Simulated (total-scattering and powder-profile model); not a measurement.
# What X-rays and neutrons weigh differently in Sr₄Cl₆O

Sr₄Cl₆O (space group P6₃mc, No. 186); a = 9.451 Å and c = 7.204 Å. Both functions were computed from this structure, cut at Q = 25 Å⁻¹.

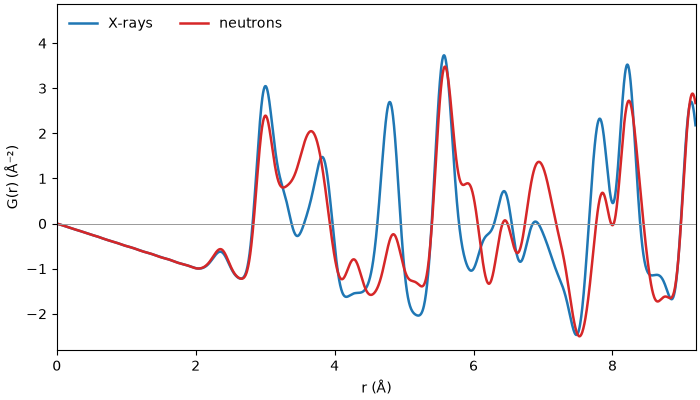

Every pair of atoms contributes at the same distance to both curves, but not with the same weight, since it counts by the product of what both atoms scatter. Sr–Sr pairs, nearest at 3.83 Å, have a weight of 2.55 with X-rays and 0.71 with neutrons (1 would be a pair of average scatterers). X-rays weigh atoms by their electrons (Sr 38, Cl 17 and O 8), neutrons by nuclear scattering lengths (Sr 7.0 fm, Cl 9.6 fm and O 5.8 fm).
